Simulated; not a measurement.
# Se on the O site in Al₂O₃: how the atoms around it move

Se on the O site in Al₂O₃, a crystal with space group R3̄c: neutral, in a supercell of 80 atoms. The atoms were relaxed with PBEsol.

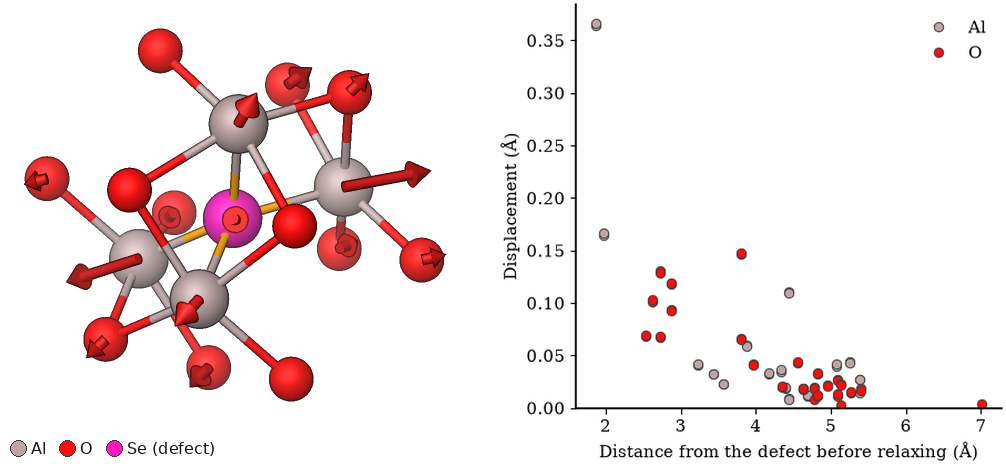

Left: the surroundings of the defect before relaxing, with arrows 4 times as long as the displacements. Right: how far each other atom moves.

The nearest neighbours of the Se atom are four Al. Their distance from it grows from 1.92 to 2.20 Å on average. Se itself leaves the site's centre by 0.16 Å. The largest displacement of another atom is 0.37 Å; beyond 4.8 Å, half the shortest distance between a defect and its periodic image, no atom moves by more than 0.05 Å.

Measured cost: 53 s on 4 threads of Arm Neoverse V1, shared host (relaxation of atoms, PBEsol, Al32SeO47, 80 atoms, k-mesh 1×1×1, cutoff 420 eV).
